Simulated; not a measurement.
# Absorption coefficient of ZnS

Wurtzite-2H (ZnS) in the hexagonal space group P6₃mc, a = 3.811 Å and c = 6.234 Å. The response was computed with PBE, for independent particles, on a mesh of 6 × 6 × 3 k-points, with Gaussian lines of 0.25 eV full width. The curve follows from the dielectric function for the field across the optic axis.

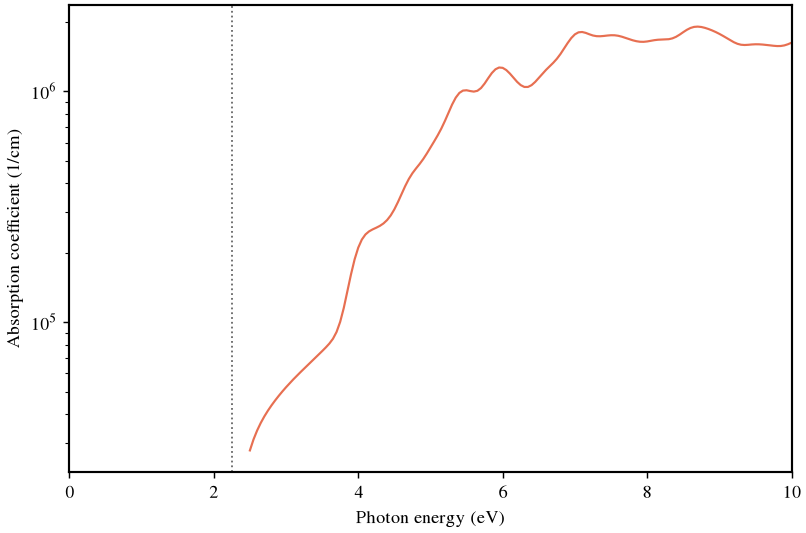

The dotted line marks the smallest vertical gap on the mesh, 2.25 eV. The absorption curve is drawn from 2.5 eV on, since nearer the gap the width of the lines shapes it. At 3.5 eV the coefficient is 75000 per cm, so the intensity falls to 1/e within 133 nm.

Weak waves in the curves can still stem from the k-mesh. Excitons are missing, so measured absorption is stronger near its onset. Local fields are left out too. The gap of PBE is as a rule too small: direct transitions that show just above it here may need more energy in the real crystal.

Run time: 16 s on 4 threads of Arm Neoverse V2, shared host (SCF and optical response, PBE, ZnS, 4 atoms, k-mesh 7×7×4, cutoff 420 eV, dense mesh 6×6×3).
